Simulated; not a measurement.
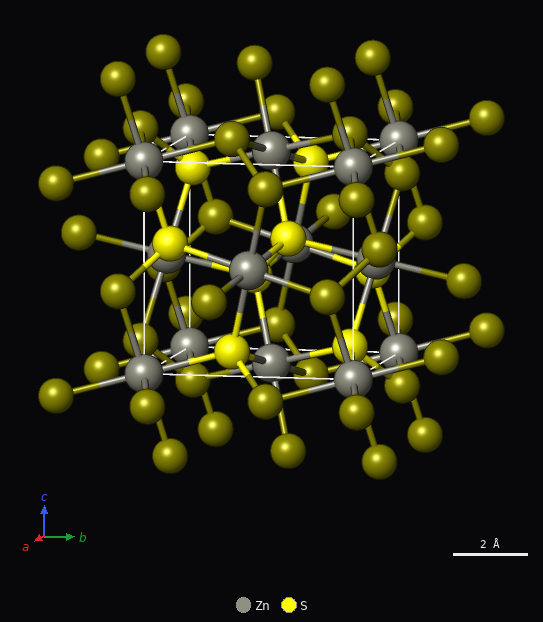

*The input geometry (ball-and-stick view of the cell of the calculation, seen slightly off an axis; neighbours outside the cell are drawn fainter).*

Near neighbours in the crystal (not all of them lie inside the picture): Zn has 6 S at 2.47 Å; S has 1 S at 2.07 Å and 3 Zn at 2.47 Å.

Single-point calculation of ZnS2

- system: ZnS2 (Pa-3, 12 atoms in the cell)
- method: DFT LDA, scalar-relativistic, plane waves, PAW, no spin polarisation

The structure derives from a Materials Project entry.

What the program printed
```
Engine: dft, aarch64-unknown-linux-gnu
Pseudopotentials: kind: paw
Pseudopotential: Zn, paw, valence charge 12, recommended cutoff 420 eV (normal), Zn.paw
Pseudopotential: S, paw, valence charge 6, recommended cutoff 420 eV (normal), S.paw
Functional definition: SPW92
  exchange = slater_x
  correlation = pw_c
Crystal: 12 atoms, lattice volume = 197.921 Å³
Basis set: ecut = 520 eV, 5377 PW (Γ)
Bands: 60, of which v1, the nominal top of the filled ones, is band 48 counted from 1 (47 counted from 0)
Symmetry: 24 space group operations
Space group: Pa-3 (ITA 205), of the structure as read, at distance tolerance 5.8e-5 Å
k-points: 24 of 216
Non-local potential: Zn, projectors of the file, l = 0: 2, l = 1: 2, l = 2: 3, l = 3: 1
Non-local potential: S, projectors of the file, l = 0: 2, l = 1: 2, l = 2: 2
PAW form: soft (Blöchl's): semilocal exchange-correlation on the pseudo side does not see the compensation charge
PAW frozen core: Zn, regenerated for the run's functional, and the local potential with it (the file was generated under x = pbe(κ = 0.804, μ = 0.2195149727645171), c = pbe(β = 0.06672455060314922))
PAW frozen core: S, regenerated for the run's functional, and the local potential with it (the file was generated under x = pbe(κ = 0.804, μ = 0.2195149727645171), c = pbe(β = 0.06672455060314922))
PAW one-centre angular grid: Zn, 590 points (default); XC on 64 Gauss nodes
PAW one-centre angular grid: S, 110 points (default); XC on 64 Gauss nodes
Initial density: superposition of atomic densities (neutral atoms: chi_scale 0, normalization atom), corrected by the library's trained network
Initial wavefunctions: pseudopotential atomic-orbital guess
Functional: x = slater, c = lda
SCF iter   1: F=—  HF=-19946.640927 eV  |F-HF|=—  |Δ(HF+E_count)|=         —  Δρ=7.00e-3  dr2=7.65e-2  ethr=1.77e-3  ⟨swp⟩=9.1  Hψ=6961  notcnv=0  defer=15
preconditioner: auto → Resta (q_TF=auto, 2.418 Å⁻¹)  ε∞=7.2  [insulator: Δε(μ)=1.311 eV  Ē_g=10.388 eV  σ=0.050 eV  W_gap=1.00  n_scr=56 (ndim 8)  ℏωp=25.9 eV  f_vac=0.000  D(μ)=0.00/eV (n_scr^D=0)  ε∞_Penn≈7.2]
SCF iter   2: F=—  HF=-19946.621616 eV  |F-HF|=—  |Δ(HF+E_count)|=   1.93e-2  Δρ=3.56e-3  dr2=2.37e-2  ethr=7.96e-5  ⟨swp⟩=2.2  Hψ=2714  notcnv=0  defer=48
SCF iter   3: F=—  HF=-19946.617765 eV  |F-HF|=—  |Δ(HF+E_count)|=   3.85e-3  Δρ=2.31e-3  dr2=5.09e-3  ethr=2.47e-5  ⟨swp⟩=2.2  Hψ=2415  notcnv=0  defer=48
SCF iter   4: F=—  HF=-19946.614403 eV  |F-HF|=—  |Δ(HF+E_count)|=   3.36e-3  Δρ=3.69e-4  dr2=1.62e-4  ethr=5.30e-6  ⟨swp⟩=2.0  Hψ=2261  notcnv=0  defer=48
SCF iter   5: F=—  HF=-19946.614408 eV  |F-HF|=—  |Δ(HF+E_count)|=   4.16e-6  Δρ=9.43e-5  dr2=1.63e-5  ethr=1.68e-7  ⟨swp⟩=2.0  Hψ=2443  notcnv=0  defer=48
SCF iter   6: F=—  HF=-19946.614366 eV  |F-HF|=—  |Δ(HF+E_count)|=   4.19e-5  Δρ=2.43e-5  dr2=1.01e-6  ethr=1.70e-8  ⟨swp⟩=2.5  Hψ=2387  notcnv=0  defer=48
SCF iter   7: F=-19946.614366 eV  HF=-19946.614366 eV  |F-HF|=1.81e-8  |Δ(HF+E_count)|=   2.48e-7  Δρ=5.97e-6  dr2=4.99e-8  ethr=1.04e-10  ⟨swp⟩=12.0  Hψ=10887  notcnv=0
SCF 1 converged in 7 iterations: F = -19946.614366 eV  dr2 = 4.99e-8
  greatest PAW one-centre occupation: 0.988 electrons in one spin orbital (limit 2), on the Zn atom at site 1 (counted from 0), in its partial waves of l = 2
SCF converged after 7 iterations
Free energy (F): -19946.614366 eV
Harris-Foulkes:  -19946.614366 eV  (|F-HF|=1.81e-8)
Internal energy: -19946.614366 eV  (E = F + TS)
E sigma→0 (E₀):  -19946.614366 eV
Fermi energy:    9.489030 eV
--- Per-component energies (eV) ---
  E_band       = 183.522678
  E_kinetic    = 1392.333618
  E_local      = -8002.654494  (includes V_loc(G=0)·N_el)
  E_nonlocal   = 2712.390615
  E_hartree    = 3325.344374
  E_xc         = -1314.977363
  E_vxc        = -920.022046  (∫ρ·V_xc dr)
  E_paw        = -11582.934801  (= ΣΔE_a)
  E_vpaw       = -1649.206523  (= ΣTr[D̂ρ^β])
  E_aug_tail   = 0.000116  (compensation charges beyond the density's cutoff)
  E_ewald      = -6483.570577
  E_core_change = 7.454146  (= ΣΔE_core)
  E_smearing   = -0.000000  (= −TS)
  E_closure    = 0.000000  (closes the sum)
  Σ components = -19946.614366   (vs F -19946.614366, Δ=0.00e0)
--- Forces (eV/Å), atoms counted from 1 ---
  atom   1  Zn     0.00000000    -0.00000000    -0.00000000
  atom   2  Zn     0.00000000    -0.00000000     0.00000000
  atom   3  Zn     0.00000000    -0.00000000     0.00000000
  atom   4  Zn     0.00000000    -0.00000000     0.00000000
  atom   5  S      0.00028031    -0.00028031    -0.00028031
  atom   6  S     -0.00028031    -0.00028031     0.00028031
  atom   7  S     -0.00028031     0.00028031    -0.00028031
  atom   8  S      0.00028031     0.00028031     0.00028031
  atom   9  S     -0.00028031     0.00028031     0.00028031
  atom  10  S      0.00028031     0.00028031    -0.00028031
  atom  11  S      0.00028031    -0.00028031     0.00028031
  atom  12  S     -0.00028031    -0.00028031    -0.00028031
  max |Σ_I F_I| component: 1.10e-17 eV/Å
--- Stress (GPa, compression-positive) ---
        0.001203       0.000000       0.000000
        0.000000       0.001203       0.000000
        0.000000       0.000000       0.001203
  P = ⅓ Tr σ = 0.0012 GPa (0.012 kbar)
--- Band table (eV; the first three rows and the last of 24) ---
  k-point 0: bands = ["-7.7478", "-6.5071", "-6.5071", "-6.5071", "-3.1069", "-3.1069", "-3.1069", "-2.3141", "1.1116", "1.1116", "1.1116", "1.4390", "1.4390", "1.4390", "1.4530", "1.4530", "1.7512", "1.7512", "1.7512", "1.8437", "1.8437", "1.8477", "1.8576", "1.8576", "1.8576", "1.8994", "1.8994", "1.8994", "2.5494", "2.7716", "2.7716", "2.7716", "2.8936", "2.8936", "2.8936", "3.5327", "3.5327", "4.4403", "4.4403", "4.4403", "5.1135", "5.1135", "5.1135", "8.0118", "8.0118", "8.0118", "8.8227", "8.8227", "10.1540", "11.3638", "11.5552", "11.5552", "11.5552", "13.7408", "13.7408", "13.7408", "13.7914", "13.7914", "13.7914", "15.1121"]
  k-point 1: bands = ["-7.6786", "-6.6085", "-6.4955", "-6.4952", "-3.1022", "-3.0974", "-3.0866", "-2.4159", "1.1221", "1.1486", "1.1666", "1.4324", "1.4380", "1.4500", "1.4563", "1.4655", "1.7275", "1.7288", "1.7306", "1.7854", "1.8146", "1.8335", "1.8342", "1.8348", "1.8483", "1.8595", "1.8842", "1.8862", "2.2863", "2.3395", "2.4530", "2.6055", "3.0140", "3.3201", "3.4204", "3.6036", "3.9263", "4.2142", "4.6556", "4.8977", "4.9474", "5.3346", "5.3638", "7.8693", "7.9534", "8.1337", "8.2527", "8.8023", "10.3342", "10.7783", "11.3320", "11.3896", "11.9182", "13.0425", "13.3121", "13.7115", "13.9583", "13.9666", "14.1417", "14.5620"]
  k-point 2: bands = ["-7.4816", "-6.8686", "-6.4717", "-6.4711", "-3.0876", "-3.0797", "-3.0146", "-2.6442", "1.1349", "1.1682", "1.2109", "1.3346", "1.4338", "1.4640", "1.4789", "1.5568", "1.6461", "1.6503", "1.6635", "1.6936", "1.7571", "1.7596", "1.7871", "1.7998", "1.8539", "1.8579", "1.8602", "1.8616", "2.1318", "2.1852", "2.2773", "2.3130", "3.2008", "3.4136", "3.7472", "4.1846", "4.3077", "4.4108", "4.5039", "5.2692", "5.6495", "5.7693", "5.9855", "6.9737", "7.5270", "7.5985", "8.3746", "8.7235", "10.4791", "10.5201", "10.8813", "11.0029", "12.1769", "12.2338", "12.6305", "13.3766", "13.5017", "13.6478", "14.2273", "14.8186"]
  k-point 23: bands = ["-6.7323", "-6.7323", "-6.7323", "-6.7323", "-3.3958", "-3.3958", "-3.3958", "-3.3958", "1.0206", "1.0206", "1.0206", "1.0206", "1.3123", "1.3123", "1.3123", "1.3123", "1.7829", "1.7829", "1.7829", "1.7829", "1.8380", "1.8380", "1.8380", "1.8380", "1.8960", "1.8960", "1.8960", "1.8960", "3.0336", "3.0336", "3.0336", "3.0336", "3.6412", "3.6412", "3.6412", "3.6412", "6.1522", "6.1522", "6.1522", "6.1522", "6.2088", "6.2088", "6.2088", "6.2088", "6.2120", "6.2120", "6.2120", "6.2120", "10.5431", "10.5431", "10.5431", "10.5431", "12.1130", "12.1130", "12.1130", "12.1130", "13.4353", "13.4353", "13.4353", "13.4353"]
```

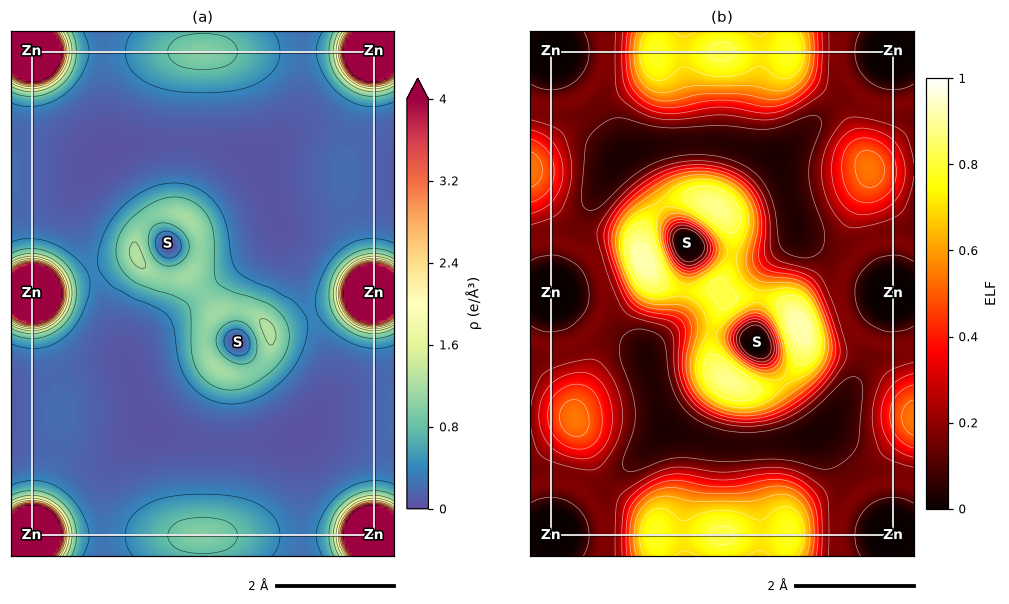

*(a) valence electron density; (b) ELF on the (101) plane of the conventional cell.*

The section cuts through Zn and S sites. S–S (2.07 Å): ρ at the midpoint is about 0.99 e/Å³, a local maximum along the line; the ELF peaks at about 0.80 between the atoms (a covalent bond). Zn–S (2.47 Å): ρ at the midpoint is about 0.41 e/Å³; the ELF is about 0.50 at the midpoint. Away from the nuclei the density in this plane falls to 0.04 e/Å³ at its lowest. In a PAW calculation such maps are meaningful between the atoms, not at the nuclei.

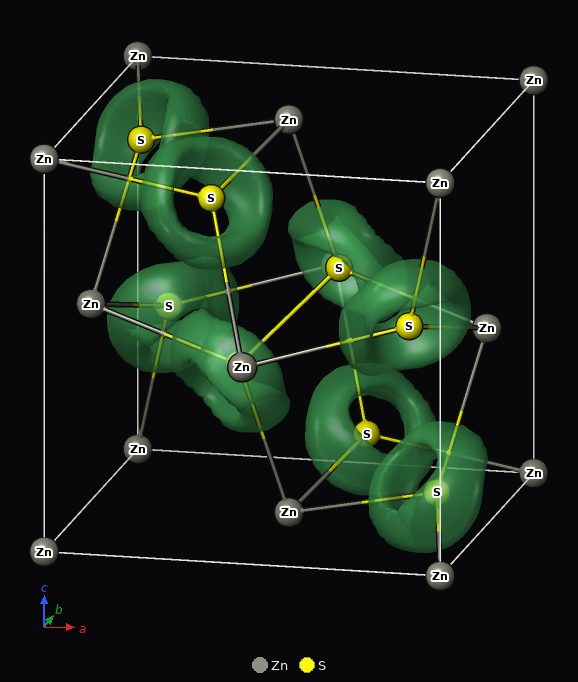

*Isosurface of the electron localisation function at 0.85 (green), seen slightly off an axis. Only the valence region is drawn (cores and ρ < 0.01 e/Å³ removed). Sticks mark near contacts. The outline is the cell set on symmetry axes.*

Profiles from the grid: S–S (2.07 Å): the ELF peaks at about 0.80 between the atoms, which marks a covalent bond. Zn–S (2.47 Å): the ELF is about 0.50 at the midpoint.

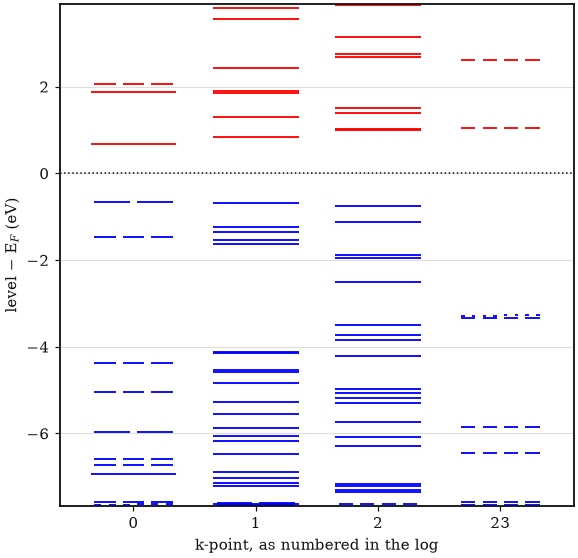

*Kohn–Sham levels near the Fermi level (dotted) at the few k-points that the log prints; levels within 0.02 eV of each other stand side by side.*

Among these points the highest filled and lowest empty levels are 1.33 eV apart, which is the gap on the mesh.

This output came from the following input.

Input
```yaml
crystal:
  lattice:
    - [5.8276982799, 0.0, 0.0]
    - [0.0, 5.8276982799, 0.0]
    - [0.0, 0.0, 5.8276982799]
  atoms:
    - { symbol: Zn, position: [0.5, 0.5, 0.0] }
    - { symbol: Zn, position: [0.5, 0.0, 0.5] }
    - { symbol: Zn, position: [0.0, 0.5, 0.5] }
    - { symbol: Zn, position: [0.0, 0.0, 0.0] }
    - { symbol: S, position: [0.102368724, 0.897631276, 0.397631276] }
    - { symbol: S, position: [0.897631276, 0.397631276, 0.102368724] }
    - { symbol: S, position: [0.397631276, 0.102368724, 0.897631276] }
    - { symbol: S, position: [0.602368724, 0.602368724, 0.602368724] }
    - { symbol: S, position: [0.897631276, 0.102368724, 0.602368724] }
    - { symbol: S, position: [0.102368724, 0.602368724, 0.897631276] }
    - { symbol: S, position: [0.602368724, 0.897631276, 0.102368724] }
    - { symbol: S, position: [0.397631276, 0.397631276, 0.397631276] }
basis:
  ecutwfc: 520.0
kpoints:
  mp_grid: { grid: [6, 6, 6] }
hamiltonian:
  xc: lda
  pseudopotentials: { kind: paw }
scf:
  occupations: { method: gaussian, width: 0.05 }
output:
  forces: true
  stress: true
  eigenvalues: true
  write_density: true
  write_potential: true
  elf: true
  volumetric_format: npy
```

Run as:
```bash
dft run input.yaml --threads 4 --pin off --max-ram 8192MiB --backend cpu --events-out ev --progress --plain --runs-dir out
```

Key numbers

```tsv
quantity	value
outcome	converged
space group (tolerance 0.01 Å)	Pa-3 (205)
electrons treated	96
free energy	−19946.6144 eV
Fermi energy	9.489 eV
gap on the k-point mesh	1.33 eV
pressure	0.00 GPa
largest force (length of the vector)	under 0.001 eV/Å
hardware	4 threads of Arm Neoverse N1, 98 GiB of memory available, shared host
wall time	20 s (CPU time 77 s)
peak memory	0.83 GiB
```
